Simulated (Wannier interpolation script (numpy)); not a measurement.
# The intrinsic spin Hall effect of MoP

MoP (space group P6̄m2, No. 187); a = 3.223 Å and c = 3.191 Å. The sum runs over 95 × 95 × 76 k-points of a Wannier model, built from a PBEsol run with spin–orbit coupling in the unnamed code on 5 × 5 × 4 points, with Fermi occupations at 300 K. The component σ^z_xy gives the flow along x of spin along z when the field points along y; the unit is (ħ/e) S/cm, and numbers given in ħ/2e are twice as large. Here x lies along a and z along c.

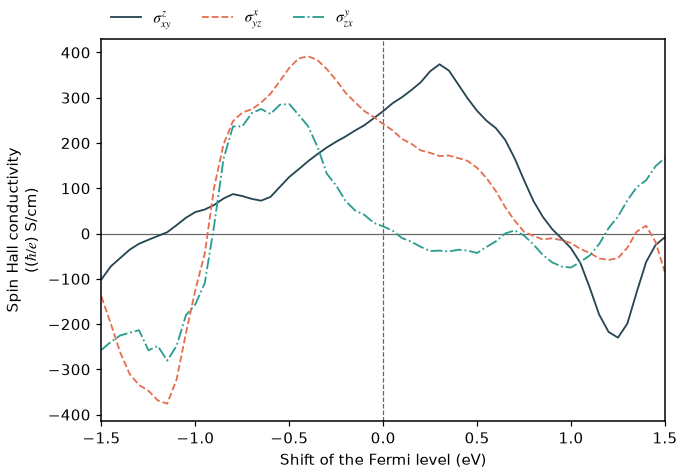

At the Fermi level the component σ^z_xy is 270 (ħ/e) S/cm. Within 0.1 eV to either side it lies between 239 and 301 (ħ/e) S/cm. σ^z_xy changes sign at about −1.15 and +0.90 eV. σ^z_xy lies farthest from zero at +0.30 eV, with 374 (ħ/e) S/cm. Quantum ESPRESSO, with its own potentials, gives 263 (ħ/e) S/cm for the same cell (σ^z_xy). Small kinks in the curve can come from the finite mesh. The other components shown are σ^x_yz = 242 and σ^y_zx = 16 (ħ/e) S/cm at the Fermi level, so the response depends on how spin and current lie to the crystal axes. Moving along the axis means filling or emptying the same bands, so it only hints at what an alloy would do. This is the intrinsic part alone; skew scattering and side jump are left out.

Values given without a source come from calculations.

The run (Wannier interpolation script, sums over meshes up to 95×95×76, PBEsol, spin-orbit, MoP, 2 atoms, k-mesh 5×5×4, cutoff 800 eV) took 2 min on 2 threads of Arm Neoverse N1, shared host. The earlier runs whose files it reads are not counted.
